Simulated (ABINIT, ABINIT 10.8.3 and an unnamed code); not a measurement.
**GaN (P6_3mc): one GW calculation in two programs**

Aim: repeat a many-body step on GaN (P6_3mc) in a second program.

Program: ABINIT 10.8.3 and the unnamed code. Level of theory: PBE and many-body steps on it, plane waves. Results are calculated unless marked as measured.

The database entry behind the starting cell differs from later determinations by our own check (about 0.3 % short, ideal inner coordinate), so it need not match the best structure at ambient conditions.

### 1. The structure

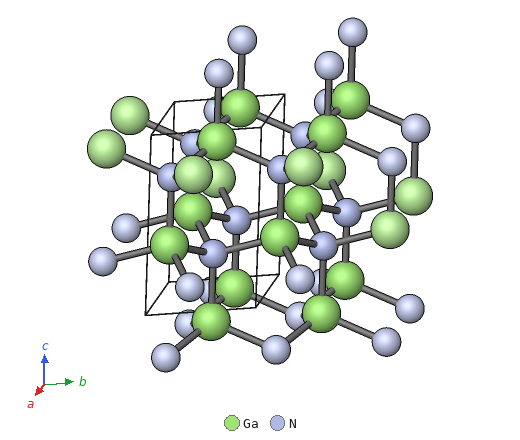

Start, viewed slightly off an axis; gallium green, nitrogen light blue. 2×2×1 cells are drawn. Some periodic images of atoms are drawn too.

The cell and positions come from the Crystallography Open Database and are kept as given unless a step says otherwise.

### 2. Empty states on the mesh, 6×6×4 mesh, 324 bands

This step: ABINIT 10.8.3; DFT, PBE, plane waves, norm-conserving pseudopotentials.

The sums over transitions need many empty states on a uniform mesh; this step solves for them.

The input, run.abi:

```
acell 3*1.0 Angstrom
rprim 
  3.179999999980 0.000000000005 0.000000000000
  -1.589999999994 2.753960784015 0.000000000000
  0.000000000000 0.000000000000 5.166000000000
ntypat 2
znucl 31 7
natom 4
typat 1 1 2 2
xred 
  0.333333333333 0.666666666667 0.000000000000
  0.666666666667 0.333333333333 0.500000000000
  0.333333333333 0.666666666667 0.375000000000
  0.666666666667 0.333333333333 0.875000000000
pp_dirpath "pseudos"
pseudos "Ga.upf, N.upf"
ecut 45
ngkpt 6 6 4
nshiftk 1
shiftk 0 0 0
kptopt 1
chksymbreak 0
irdden 1
istwfk *1
nband 324
prtvol 0
optdriver 6
gwr_task "HDIAGO"
paral_kgb 0
occopt 1
indata_prefix "in"
outdata_prefix "out"
tmpdata_prefix "tmp"
```

The run is started by

```bash
$ OMP_NUM_THREADS=1 mpirun -n 4 abinit run.abi > log
```

Log:

```text
.Version 10.8.3 of ABINIT. v10.8.2 released Aug 2026.

 Symmetries : space group P6_3 m c (#186); Bravais hP (primitive hexag.)
[... echo of the input left out ...]
== DATASET  1 ==================================================================
-   mpi_nproc: 4, omp_nthreads: 1 (-1 if OMP is not activated)

--- !DatasetInfo
iteration_state: {dtset: 1, }
dimensions: {natom: 4, nkpt: 21, mband: 324, nsppol: 1, nspinor: 1, nspden: 1, mpw: 4428, }
cutoff_energies: {ecut:  45.0, pawecutdg:  -1.0, }
[...]
Direct band gap semiconductor
 Fundamental gap:     1.995 (eV)
   VBM:     7.035 (eV) at k: [ 0.0000E+00,  0.0000E+00,  0.0000E+00]
   CBM:     9.029 (eV) at k: [ 0.0000E+00,  0.0000E+00,  0.0000E+00]
 Direct gap:         1.995 (eV) at k: [ 0.0000E+00,  0.0000E+00,  0.0000E+00]

== END DATASET(S) ==============================================================
================================================================================

 -outvars: echo values of variables after computation  --------
           etotal      0.0000000000E+00
            nband         324
             nkpt          21
          spgroup         186
 [... the other variables as echoed above ...]

 Calculation completed.
```

The job ended after 7.1 min (4 MPI ranks of Intel Xeon Platinum 8259CL at 2.50GHz (Skylake/Cascade Lake), shared host; peak memory 4.5 GiB).

This step gave:

| Quantity | Value |
| --- | --- |
| gap | 1.995 eV |
| k of the valence top | 0, 0, 0 |
| k of the conduction bottom | 0, 0, 0 |
| least direct gap | 1.995 eV |
| k points computed | 21 |
| lowest point of the top converged band, above the valence top | 184.4870 eV |

On this mesh the gap is 1.995 eV.

The density comes from a self-consistent run that is not shown.

### 3. Screening, 6×6×4 mesh, 144 bands, screening to 176.9 eV

The RPA dielectric matrix is built and inverted for each q.

This step: RPA screening on PBE, plane waves, norm-conserving pseudopotentials.

Changes to run.abi since step 2:

```diff
@@ -22,10 +22,11 @@
 chksymbreak 0
-irdden 1
 istwfk *1
-nband 324
-prtvol 0
-optdriver 6
-gwr_task "HDIAGO"
-paral_kgb 0
 occopt 1
+irdwfk 1
+optdriver 3
+nband 144
+ecuteps 6.5
+inclvkb 2
+awtr 1
+symchi 1
 indata_prefix "in"
```

Log:

```text
.Version 10.8.3 of ABINIT. v10.8.2 released Aug 2026.

 Symmetries : space group P6_3 m c (#186); Bravais hP (primitive hexag.)
[... echo of the input left out ...]
== DATASET  1 ==================================================================
-   mpi_nproc: 4, omp_nthreads: 1 (-1 if OMP is not activated)

--- !DatasetInfo
iteration_state: {dtset: 1, }
dimensions: {natom: 4, nkpt: 21, mband: 144, nsppol: 1, nspinor: 1, nspden: 1, mpw: 4428, }
cutoff_energies: {ecut:  45.0, pawecutdg:  -1.0, }
electrons: {nelect:   5.20000000E+01, charge:   0.00000000E+00, occopt:   1.00000000E+00, tsmear:   1.00000000E-02, }

 SCREENING: Calculation of the susceptibility and dielectric matrices

 Based on a program developped by R.W. Godby, V. Olevano, G. Onida, and L. Reining.
 Incorporated in ABINIT by V. Olevano, G.-M. Rignanese, and M. Torrent.
.Using double precision arithmetic ; gwpc =  8

[... cell and pseudopotentials left out ...]
--------------------------------------------------------------------------------

 ==== K-mesh for the wavefunctions ====
 Number of points in the irreducible wedge :    21
[... list of points left out ...]
 Together with 12 symmetry operations and time-reversal symmetry
 yields   144 points in the full Brillouin Zone.

 ==== Q-mesh for the screening function ====
 Number of points in the irreducible wedge :    21
[... list of points left out ...]
 Together with 12 symmetry operations and time-reversal symmetry
 yields   144 points in the full Brillouin Zone.

 setmesh: FFT mesh size selected  =    27x   27x   48
          total number of points  =        34992

 vcoul_init : cutoff-mode = AUXILIARY_FUNCTION
 q-points for optical limit:   1
     1)      0.000010    0.000020    0.000030

- screening: taking advantage of time-reversal symmetry
- Maximum band index for partially occupied states nbvw = 26
- Remaining bands to be divided among processors   nbcw = 118
- Number of bands treated by each node ~29

 Number of electrons calculated from density =   52.0000; Expected =   52.0000
 average of density, n =  0.170321
 r_s =    1.1191
 omega_plasma =   39.8097 [eV]

 calculating chi0 at frequencies [eV] :
  1    0.000000E+00    0.000000E+00
  2    0.000000E+00    3.980974E+01

--------------------------------------------------------------------------------
  q-point number  1        q = ( 0.000000, 0.000000, 0.000000) [r.l.u.]
--------------------------------------------------------------------------------
[... chi0 elements left out ...]
 For q-point:  0.000010 0.000020 0.000030
  dielectric constant =   5.7746
  dielectric constant without local fields =   6.2055

  Average fulfillment of the sum rule on Im[epsilon] for q-point    1 :     45.54  [%]
[... wings left out ...]
  q-point number  2        q = ( 0.166667, 0.000000, 0.000000) [r.l.u.]
--------------------------------------------------------------------------------
[... chi0 elements left out ...]
  Average fulfillment of the sum rule on Im[epsilon] for q-point    2 :     53.17  [%]

 [... 19 further q-points ...]
```

It took 24 min on 4 MPI ranks; peak memory 3.2 GiB; 1.6 h of CPU time.

This step gave:

```yaml
eps_infinity_with_local_fields_on_this_mesh_along_the_program_s_q_direction: 5.775
the_same_without_local_fields: 6.205
plasma_frequency: 39.81 eV
plane_waves_in_the_screening_matrix: 245
```

Local fields lower ε∞ by 7 %.

### 4. ABINIT, norm-conserving, Godby-Needs plasmon pole

The self-energy is evaluated for the states that the input lists, and the levels follow from it, in one-shot runs by the linearised quasiparticle equation.

This step: G0W0 on PBE, plane waves, norm-conserving pseudopotentials.

Changes to run.abi since step 3:

```diff
@@ -25,8 +25,15 @@
 irdwfk 1
-optdriver 3
+optdriver 4
 nband 144
+gwcalctyp 0
+ecutsigx 45
+symsigma 1
+nkptgw 1
+kptgw 
+  0.0000000000 0.0000000000 0.0000000000
+bdgw 
+  25 28
 ecuteps 6.5
-inclvkb 2
-awtr 1
-symchi 1
+irdscr 1
+ppmodel 1
 indata_prefix "in"
```

Log:

```text
.Version 10.8.3 of ABINIT. v10.8.2 released Aug 2026.

 Symmetries : space group P6_3 m c (#186); Bravais hP (primitive hexag.)
[... echo of the input left out ...]
== DATASET  1 ==================================================================
-   mpi_nproc: 4, omp_nthreads: 1 (-1 if OMP is not activated)

--- !DatasetInfo
iteration_state: {dtset: 1, }
dimensions: {natom: 4, nkpt: 21, mband: 144, nsppol: 1, nspinor: 1, nspden: 1, mpw: 4428, }
cutoff_energies: {ecut:  45.0, pawecutdg:  -1.0, }
electrons: {nelect:   5.20000000E+01, charge:   0.00000000E+00, occopt:   1.00000000E+00, tsmear:   1.00000000E-02, }

 SIGMA: Calculation of the GW corrections

 Based on a program developped by R.W. Godby, V. Olevano, G. Onida, and L. Reining.
 Incorporated in ABINIT by V. Olevano, G.-M. Rignanese, and M. Torrent.
.Using double precision arithmetic ; gwpc =  8

[... cell and pseudopotentials left out ...]
--------------------------------------------------------------------------------

 ==== K-mesh for the wavefunctions ====
 Number of points in the irreducible wedge :    21
[... list of points left out ...]
 Together with 12 symmetry operations and time-reversal symmetry
 yields   144 points in the full Brillouin Zone.

 ==== Q-mesh for screening function ====
 Number of points in the irreducible wedge :    21
[... list of points left out ...]
 Together with 12 symmetry operations and time-reversal symmetry
 yields   144 points in the full Brillouin Zone.

 vcoul_init : cutoff-mode = AUXILIARY_FUNCTION
 q-points for optical limit:   1
     1)      0.000010    0.000020    0.000030
 setmesh: FFT mesh size selected  =    32x   32x   60
          total number of points  =        61440

 Number of electrons calculated from density =   52.0000; Expected =   52.0000
 average of density, n =  0.170321
 r_s =    1.1191
 omega_plasma =   39.8097 [eV]

 === KS Band Gaps ===
  >>>> For spin  1
   Minimum direct gap =   1.9947 [eV], located at k-point      :   0.0000  0.0000  0.0000
   Fundamental gap    =   1.9947 [eV], Top of valence bands at :   0.0000  0.0000  0.0000
                                       Bottom of conduction at :   0.0000  0.0000  0.0000
 SIGMA fundamental parameters:
 PLASMON POLE MODEL  1
 number of plane-waves for SigmaX                 4367
 number of plane-waves for SigmaC and W            245
 number of plane-waves for wavefunctions          4367
 number of bands                                   144
 number of independent spin polarizations            1
 number of spinorial components                      1
 number of k-points in IBZ                          21
 number of q-points in IBZ                          21
 number of symmetry operations                      12
 number of k-points in BZ                          144
 number of q-points in BZ                          144
 number of frequencies for dSigma/dE                 9
 frequency step for dSigma/dE [eV]                0.25
 number of omega for Sigma on real axis              0
 max omega for Sigma on real axis  [eV]           0.00
 zcut for avoiding poles [eV]                     0.10

 EPSILON^-1 parameters (SCR file):
 dimension of the eps^-1 matrix on file            245
 dimension of the eps^-1 matrix used               245
 number of plane-waves for wavefunctions          4367
 number of bands                                   144
 number of q-points in IBZ                          21
 number of frequencies                               2
 number of real frequencies                          1
 number of imag frequencies                          1

 matrix elements of self-energy operator (all in [eV])

 Perturbative Calculation

--- !SelfEnergy_ee
iteration_state: {dtset: 1, }
kpoint     : [   0.000,    0.000,    0.000, ]
spin       : 1
KS_gap     :    1.995
QP_gap     :    2.868
Delta_QP_KS:    0.874
data: !SigmaeeData |
     Band     E0 <VxcDFT>   SigX SigC(E0)      Z dSigC/dE  Sig(E)    E-E0       E
       25   7.035 -19.131 -22.605   2.985   0.800  -0.251 -19.521  -0.390   6.644
       26   7.035 -19.131 -22.605   2.985   0.800  -0.251 -19.521  -0.390   6.644
       27   9.029 -14.219 -10.131  -3.502   0.826  -0.211 -13.736   0.483   9.512
       28  11.364 -14.010  -9.023  -4.230   0.836  -0.196 -13.377   0.633  11.997

== END DATASET(S) ==============================================================
================================================================================

 -outvars: echo values of variables after computation  --------
           etotal      0.0000000000E+00
            nband         144
             nkpt          21
          spgroup         186
 [... the other variables as echoed above ...]

 Calculation completed.
```

The job ended after 18 s (4 MPI ranks; peak memory 2.5 GiB; 73 s of CPU time).

Numbers from this step:

```
G0W0 gap on the points computed              : 2.868 eV
starting gap on the mesh                     : 1.995 eV
k of the valence top                         : 0, 0, 0
k of the conduction bottom                   : 0, 0, 0
Z at the valence top                         : 0.8
Z at the conduction bottom                   : 0.826
least direct G0W0 gap on the computed points : 2.868 eV
```

The gap on the mesh goes from 1.99 eV to 2.87 eV, a correction of +0.87 eV.

[end of part 1 of 2]

[Paths, hosts, dates, memory and timing lines, banners, echoed tables and standing remarks are left out of the program output.]

[Logs are printed without paths, hosts, clocks, repeated set-up lines and the standing remarks that a program may print on its own settings, such as how far it seeks lower states.]

[Runs of the session that timed out or met a known fault of the program may be left out.]

[Hosts, paths, dates, database ids (printed as entryN), source tags and the programs' standing remarks are cut or masked in the printed files.]

[G0W0 gaps are taken among the corrected bands and points alone; a level outside them can change the order at an edge.]

[Where the unnamed code stands beside ABINIT at settings called matched, ABINIT's density can come from a denser mesh and the files from another edition; pairs whose starting gaps differed by over 0.03 eV were left out, so agreement reads better than it is.]
